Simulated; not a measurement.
# Which axis? Three views of Hf

Hf, hexagonal, space group P6₃/mmc (No. 194), with a = 3.122 Å and c = 4.942 Å. The picture shows the structure after relaxing cell and atoms with PBEsol with D3(BJ) dispersion.

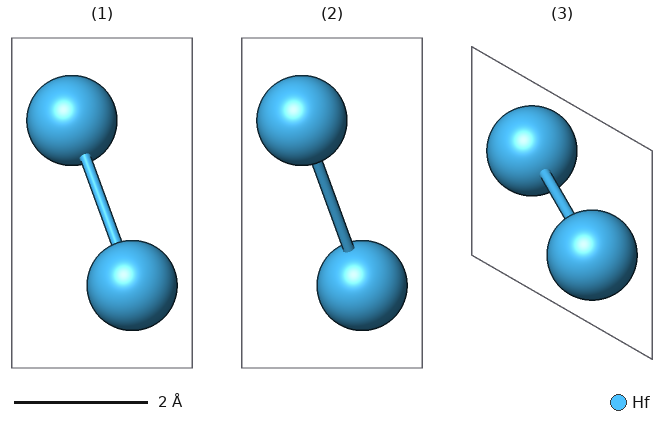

**Which panel looks down c?** Panel (3). Down c the outline of a hexagonal cell is a rhombus with angles of 60° and 120°, 3.12 Å on a side. The other two show rectangles of 2.70 by 4.94 Å, since a and b make an angle of 120° and so one of them is seen foreshortened.

Cost of the run (cell relaxation, PBEsol+D3(BJ), Hf, 2 atoms, k-mesh 15×15×8, cutoff 420 eV): 15 s of wall time on 4 threads of Arm Neoverse V1, shared host.
